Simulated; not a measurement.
# Run report: C2H6B2, molecular dynamics (part 1 of 2)

- system: C2H6B2, SMILES BB1CC1
- method: RKS r2SCAN-rvv10/6-31G*

The geometry comes from this level: PBE0-D4/def2-TZVP. Figures and captions count atoms from 1; the log counts them from 0 in places.

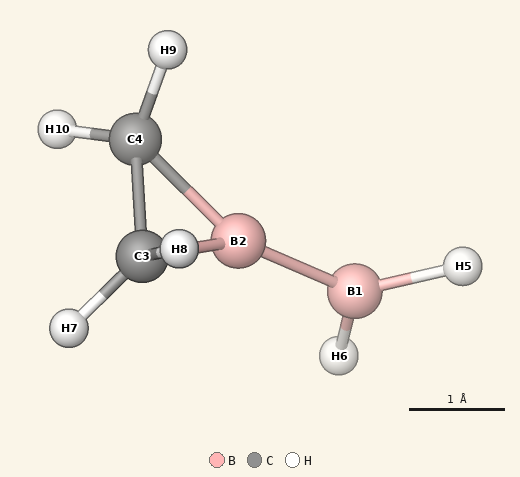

Fig. 1: The structure as given in the input (ball-and-stick view, seen at a tilt; atoms are numbered from 1 in the order of the input). Bond lengths as drawn: B–B 1.60 Å, B–C 1.56 Å, B–H 1.20 Å, C–C 1.50 Å and C–H 1.09 Å.

**Summary**

- outcome: finished
- mean temperature over the second half: 506 K
- trajectory: 20 steps, 10 fs
- ensemble: nve
- temperature in the input: 1500 K
- time step: 0.5 fs
- potential energy (last step): −3517.5115 eV
- SCF solution under orbital rotations (last step): stable
- largest force (length of the vector) (last step): 4.403 eV/Å
- dipole moment (last step): 1.24 D
- hardware: 2 threads of AMD EPYC, 23 GiB of memory available, shared host
- wall time: 46 s (CPU time 88 s)
- peak memory: 0.16 GiB

**Remarks**

So short a trajectory is not equilibrated.

**Input**
```yaml
crystal:
  periodic: [false, false, false]
  atoms:
    - {symbol: B, position_ang: [-1.343119, 1.068288, -0.848707]}
    - {symbol: B, position_ang: [-0.220982, 0.177419, -0.143410]}
    - {symbol: C, position_ang: [0.533985, -1.170502, 0.041552]}
    - {symbol: C, position_ang: [0.941518, 0.001684, 0.875717]}
    - {symbol: H, position_ang: [-1.114252, 1.696521, -1.844153]}
    - {symbol: H, position_ang: [-2.456488, 1.142053, -0.409470]}
    - {symbol: H, position_ang: [-0.007897, -1.985283, 0.511855]}
    - {symbol: H, position_ang: [1.185907, -1.491743, -0.764978]}
    - {symbol: H, position_ang: [1.879160, 0.502039, 0.653968]}
    - {symbol: H, position_ang: [0.685368, 0.008426, 1.930724]}
basis:
  gaussian: {orbitals: "6-31G*"}
hamiltonian: {xc: {name: r2SCAN}, dispersion: rvv10}
md: {timestep: 0.5 fs, n_steps: 20, ensemble: nve, temperature: 1500, initial_velocities: maxwell_boltzmann, seed: 236}
```

Command:
```bash
dft run in.yaml --threads 2 --pin off --events-out ev --progress --plain --max-ram 4352MiB
```

**The program's output**
```
Functional definition: r2SCAN+rVV10
  name "r2SCAN+rVV10"
  cite "Furness, Kaplan, Ning, Perdew & Sun, J. Phys. Chem. Lett. 11, 8208 (2020) doi:10.1021/acs.jpclett.0c02405"
  cite "Furness, Kaplan, Ning, Perdew & Sun, J. Phys. Chem. Lett. 11, 9248 (2020) doi:10.1021/acs.jpclett.0c03077"
  cite "Vydrov & Van Voorhis, J. Chem. Phys. 133, 244103 (2010) doi:10.1063/1.3521275"
  cite "Sabatini, Gorni & de Gironcoli, Phys. Rev. B 87, 041108(R) (2013) doi:10.1103/PhysRevB.87.041108"
  cite "Ning et al., Phys. Rev. B 106, 075422 (2022) doi:10.1103/PhysRevB.106.075422"
  parent "r2scan"
  parameter k0 = 0.174
  parameter k1 = 0.065
  parameter a1 = 4.9479
  exchange = r2scan_x(k0 = k0, k1 = k1, a1 = a1)
  correlation = r2scan_c + rvv10(11.95, 0.0093)
880 factors; their error is unknown
mean field evaluation 1: about -3512.5287 eV, gradient 4.9e1 eV
mean field evaluation 2: about -3503.5990 eV, gradient 7.1e1 eV
mean field evaluation 4: about -3518.5433 eV, gradient 1.4e0 eV
mean field evaluation 8: about -3518.5560 eV, gradient 2.7e-2 eV
mean field evaluation 16: about -3518.4761 eV, gradient 5.5e-5 eV
mean field -3518.47614884 eV, -129.3016135612 hartree, gradient 5.4e-5 eV, S^2 0.000000; 0 other end points of the search recorded, 0 dependent functions left out
the calculation of the forces begins
reference -3518.47615569 eV, -129.3016138130 hartree; 14, 14 occupied and 58, 58 virtual orbitals, 880 factors
md step     0: t =     0.00 fs  T =  1500.0 K  F+E_penalty+E_count = -3518.47614884 eV  E_kin = 1.551120 eV  conserved = -3516.92502886 eV  (26 SCF iters)
these checks for a lower state are left out or cut short: starts, cluster_reference, orbital_swaps, neighbouring_geometries, increment
880 factors; their error is unknown
mean field -3518.43173999 eV, -129.2999815658 hartree, gradient 2.8e-5 eV, S^2 0.000000; 0 other end points of the search recorded, 0 dependent functions left out
[... from here on the field's lines of each further geometry are left out, up to the last ...]
md step     1: t =     0.50 fs  T =  1457.8 K  F+E_penalty+E_count = -3518.43173999 eV  E_kin = 1.507478 eV  conserved = -3516.92426228 eV  (29 SCF iters)
md step     2: t =     1.00 fs  T =  1346.7 K  F+E_penalty+E_count = -3518.31507401 eV  E_kin = 1.392612 eV  conserved = -3516.92246172 eV  (29 SCF iters)
md step     3: t =     1.50 fs  T =  1193.7 K  F+E_penalty+E_count = -3518.15447800 eV  E_kin = 1.234367 eV  conserved = -3516.92011075 eV  (29 SCF iters)
md step     4: t =     2.00 fs  T =  1033.8 K  F+E_penalty+E_count = -3517.98691647 eV  E_kin = 1.069007 eV  conserved = -3516.91790911 eV  (29 SCF iters)
md step     5: t =     2.50 fs  T =   899.6 K  F+E_penalty+E_count = -3517.84685752 eV  E_kin = 0.930258 eV  conserved = -3516.91659957 eV  (29 SCF iters)
md step     6: t =     3.00 fs  T =   810.7 K  F+E_penalty+E_count = -3517.75489715 eV  E_kin = 0.838323 eV  conserved = -3516.91657379 eV  (29 SCF iters)
md step     7: t =     3.50 fs  T =   768.0 K  F+E_penalty+E_count = -3517.71182890 eV  E_kin = 0.794211 eV  conserved = -3516.91761749 eV  (29 SCF iters)
md step     8: t =     4.00 fs  T =   756.8 K  F+E_penalty+E_count = -3517.70171591 eV  E_kin = 0.782632 eV  conserved = -3516.91908372 eV  (29 SCF iters)
md step     9: t =     4.50 fs  T =   755.4 K  F+E_penalty+E_count = -3517.70148049 eV  E_kin = 0.781140 eV  conserved = -3516.92034095 eV  (29 SCF iters)
md step    10: t =     5.00 fs  T =   744.1 K  F+E_penalty+E_count = -3517.69058641 eV  E_kin = 0.769494 eV  conserved = -3516.92109223 eV  (30 SCF iters)
md step    11: t =     5.50 fs  T =   710.6 K  F+E_penalty+E_count = -3517.65613889 eV  E_kin = 0.734807 eV  conserved = -3516.92133222 eV  (30 SCF iters)
md step    12: t =     6.00 fs  T =   650.3 K  F+E_penalty+E_count = -3517.59363299 eV  E_kin = 0.672503 eV  conserved = -3516.92112991 eV  (29 SCF iters)
md step    13: t =     6.50 fs  T =   566.6 K  F+E_penalty+E_count = -3517.50633135 eV  E_kin = 0.585872 eV  conserved = -3516.92045924 eV  (29 SCF iters)
md step    14: t =     7.00 fs  T =   470.4 K  F+E_penalty+E_count = -3517.40564234 eV  E_kin = 0.486412 eV  conserved = -3516.91923009 eV  (30 SCF iters)
md step    15: t =     7.50 fs  T =   381.2 K  F+E_penalty+E_count = -3517.31182839 eV  E_kin = 0.394238 eV  conserved = -3516.91759033 eV  (29 SCF iters)
md step    16: t =     8.00 fs  T =   323.7 K  F+E_penalty+E_count = -3517.25093650 eV  E_kin = 0.334775 eV  conserved = -3516.91616108 eV  (29 SCF iters)
md step    17: t =     8.50 fs  T =   318.3 K  F+E_penalty+E_count = -3517.24497135 eV  E_kin = 0.329176 eV  conserved = -3516.91579507 eV  (47 SCF iters)
md step    18: t =     9.00 fs  T =   369.9 K  F+E_penalty+E_count = -3517.29934994 eV  E_kin = 0.382512 eV  conserved = -3516.91683824 eV  (29 SCF iters)
md step    19: t =     9.50 fs  T =   463.5 K  F+E_penalty+E_count = -3517.39800679 eV  E_kin = 0.479271 eV  conserved = -3516.91873539 eV  (29 SCF iters)
the calculation of the forces begins
reference -3517.51150570 eV, -129.2661635794 hartree; 14, 14 occupied and 58, 58 virtual orbitals, 880 factors
880 factors; their error is unknown
mean field evaluation 192: about -3517.5038 eV, gradient 5.6e0 eV
mean field -3517.51149869 eV, -129.2661633218 hartree, gradient 2.8e-5 eV, S^2 0.000000; 1 other end points of the search recorded, 0 dependent functions left out
the calculation of the forces begins
reference -3517.51150570 eV, -129.2661635794 hartree; 14, 14 occupied and 58, 58 virtual orbitals, 880 factors
md step    20: t =    10.00 fs  T =   571.5 K  F+E_penalty+E_count = -3517.51149869 eV  E_kin = 0.590977 eV  conserved = -3516.92052215 eV  (47 SCF iters)
```

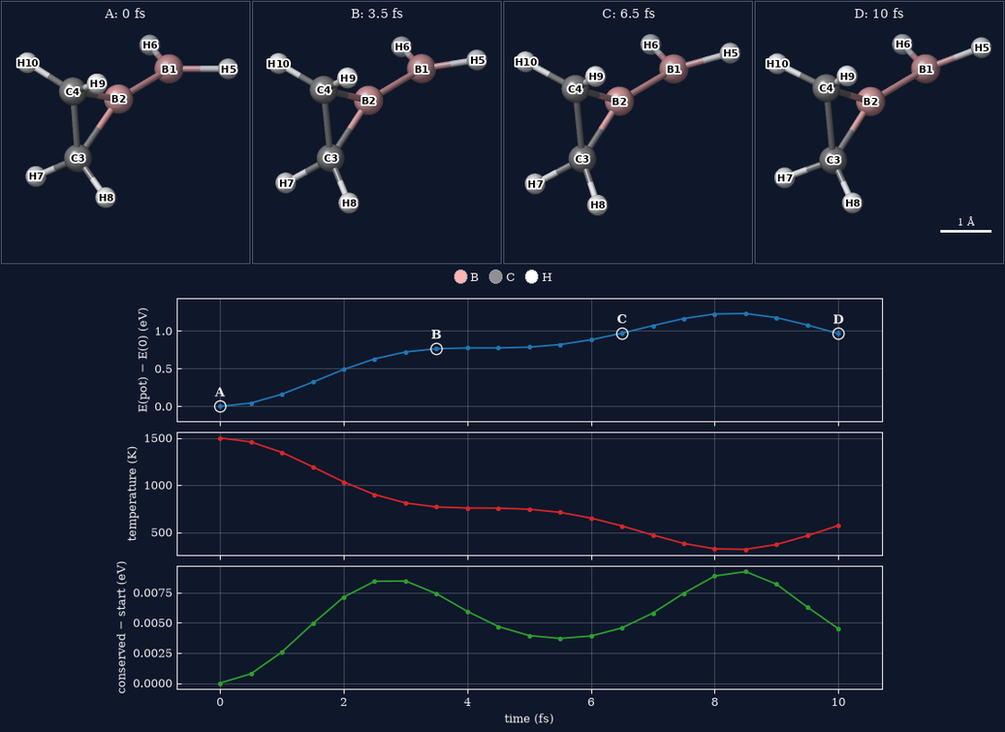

Fig. 2: Frames of the molecular dynamics (ball-and-stick, seen at a tilt) above the curves, on which the letters mark them. The trajectory kept here has 21 frames over 10 fs. The temperature starts at 1500 K, ranges from 318 to 1500 K and averages 506 K over the second half. The potential energy ends 0.965 eV above its first value. The conserved quantity stays within 0.0092 eV. After an unweighted best fit of the last frame on the first, the root-mean-square displacement is 0.18 Å, and H5 has moved furthest (0.34 Å).

```
Total energy: -3517.51150570 eV, -129.2661635794 hartree
Atom 0 at    -1.366723     1.080920    -0.905691 Å, force    -0.652270     1.120650     1.520801 eV/Å
Atom 1 at    -0.247945     0.105867    -0.144386 Å, force    -0.014167     1.065789    -0.063313 eV/Å
Atom 2 at     0.470890    -1.201095    -0.007423 Å, force     2.354122     0.259351     1.819682 eV/Å
Atom 3 at     1.027765     0.070216     0.924325 Å, force    -3.679482    -2.300043    -0.745064 eV/Å
Atom 4 at    -0.997402     2.060628    -1.609772 Å, force    -0.595871    -1.187465     0.276412 eV/Å
Atom 5 at    -2.605022     1.110012    -0.407841 Å, force     1.971623    -0.085052    -1.056136 eV/Å
Atom 6 at     0.184863    -2.037184     0.619511 Å, force    -0.719127     0.135112     0.459563 eV/Å
Atom 7 at     1.166905    -1.664964    -0.693929 Å, force     0.182786     0.456735    -0.812170 eV/Å
Atom 8 at     1.919820     0.612434     0.799978 Å, force     1.197457     0.630836    -0.816483 eV/Å
Atom 9 at     0.769041    -0.029112     1.995946 Å, force    -0.045072    -0.095913    -0.583293 eV/Å
Dipole moment:     0.150565    -0.203300     0.054531 e Å
```

**Trajectory as extended XYZ (Å, eV, eV/Å), 21 frames, from step=0 to step=20**
```
10
Properties=species:S:1:pos:R:3:forces:R:3 step=0 time_fs=0.0 energy=-3518.47615 temperature=1500.0
B    -1.3431    1.0683   -0.8487    0.0456  -0.0363   0.0286
B    -0.2210    0.1774   -0.1434   -0.2948   0.2341  -0.1848
C     0.5340   -1.1705    0.0416    0.0792  -0.1641   0.0103
C     0.9415    0.0017    0.8757    0.1344  -0.0053   0.1237
H    -1.1143    1.6965   -1.8442   -0.0156   0.0578  -0.0736
H    -2.4565    1.1421   -0.4095   -0.0907   0.0268   0.0068
H    -0.0079   -1.9853    0.5119   -0.0791  -0.1355   0.0692
H     1.1859   -1.4917   -0.7650    0.1017  -0.0609  -0.1240
H     1.8792    0.5020    0.6540    0.1501   0.0789  -0.0247
H     0.6854    0.0084    1.9307   -0.0307   0.0044   0.1685
10
Properties=species:S:1:pos:R:3:forces:R:3 step=1 time_fs=0.5 energy=-3518.43174 temperature=1457.8
B    -1.3484    1.0696   -0.8530    0.8183  -0.2906   0.1883
B    -0.2208    0.1714   -0.1423   -0.4135   0.4110  -0.2923
C     0.5272   -1.1691    0.0374    0.3557  -0.2324   0.1764
C     0.9451    0.0054    0.8805    0.8758   0.2530  -0.7271
H    -1.1064    1.7120   -1.8196    0.0276   0.2093  -0.3674
H    -2.4320    1.1384   -0.4171   -0.7922   0.0709   0.2473
H     0.0168   -2.0012    0.5062   -0.2495  -0.1129   0.2336
H     1.1828   -1.5203   -0.7495    0.2079   0.0783  -0.2833
H     1.9066    0.5242    0.6657   -0.6319  -0.3687   0.0640
H     0.6961    0.0087    1.9201   -0.1984  -0.0179   0.7606
10
Properties=species:S:1:pos:R:3:forces:R:3 step=2 time_fs=1.0 energy=-3518.31507 temperature=1346.7
B    -1.3535    1.0709   -0.8573    1.6212  -0.5305   0.2866
B    -0.2206    0.1654   -0.1413   -0.5247   0.5867  -0.3902
C     0.5206   -1.1677    0.0333    0.6369  -0.3728   0.3283
C     0.9488    0.0091    0.8850    1.4499   0.4450  -1.5080
H    -1.0985    1.7280   -1.7960    0.0718   0.3572  -0.6309
H    -2.4094    1.1349   -0.4241   -1.5349   0.1131   0.5120
H     0.0409   -2.0174    0.5011   -0.3927  -0.0521   0.3716
H     1.1802   -1.5487   -0.7348    0.2796   0.2292  -0.4078
H     1.9325    0.5455    0.6776   -1.2530  -0.7328   0.1105
H     0.7064    0.0090    1.9114   -0.3539  -0.0430   1.3279
10
Properties=species:S:1:pos:R:3:forces:R:3 step=3 time_fs=1.5 energy=-3518.15448 temperature=1193.7
B    -1.3582    1.0721   -0.8614    2.3825  -0.7334   0.3311
B    -0.2206    0.1595   -0.1404   -0.6278   0.7594  -0.4763
C     0.5140   -1.1664    0.0292    0.9259  -0.5907   0.4666
C     0.9528    0.0129    0.8893    1.8375   0.5679  -2.1371
H    -1.0905    1.7448   -1.7739    0.1093   0.4841  -0.8420
H    -2.3905    1.1317   -0.4299   -2.2403   0.1485   0.7703
H     0.0641   -2.0338    0.4969   -0.5074   0.0519   0.4770
H     1.1782   -1.5765   -0.7210    0.3109   0.3928  -0.4937
H     1.9555    0.5650    0.6898   -1.7117  -1.0103   0.1203
H     0.7158    0.0092    1.9058   -0.4788  -0.0702   1.7839
10
Properties=species:S:1:pos:R:3:forces:R:3 step=4 time_fs=2.0 energy=-3517.98692 temperature=1033.8
B    -1.3624    1.0731   -0.8656    3.0065  -0.8765   0.3472
B    -0.2207    0.1539   -0.1396   -0.7214   0.9269  -0.5491
C     0.5076   -1.1653    0.0252    1.2240  -0.8805   0.5939
C     0.9572    0.0169    0.8932    2.0384   0.6276  -2.5361
H    -1.0821    1.7628   -1.7538    0.1318   0.5722  -0.9829
H    -2.3770    1.1289   -0.4339   -2.8047   0.1721   0.9782
H     0.0861   -2.0500    0.4939   -0.5958   0.1967   0.5481
H     1.1770   -1.6034   -0.7083    0.3018   0.5676  -0.5433
H     1.9743    0.5821    0.7023   -2.0245  -1.2084   0.1009
H     0.7240    0.0092    1.9045   -0.5562  -0.0978   2.0431
10
Properties=species:S:1:pos:R:3:forces:R:3 step=5 time_fs=2.5 energy=-3517.84686 temperature=899.6
B    -1.3659    1.0739   -0.8696    3.3972  -0.9417   0.3709
B    -0.2210    0.1484   -0.1389   -0.8041   1.0871  -0.6072
C     0.5015   -1.1643    0.0214    1.5294  -1.2249   0.7137
C     0.9620    0.0209    0.8965    2.0626   0.6304  -2.6557
H    -1.0735    1.7822   -1.7360    0.1322   0.6071  -1.0440
H    -2.3702    1.1264   -0.4355   -3.1253   0.1801   1.0894
H     0.1066   -2.0658    0.4921   -0.6628   0.3731   0.5873
H     1.1766   -1.6289   -0.6970    0.2578   0.7485  -0.5634
H     1.9883    0.5963    0.7150   -2.2108  -1.3367   0.0590
H     0.7310    0.0089    1.9081   -0.5762  -0.1229   2.0500
```
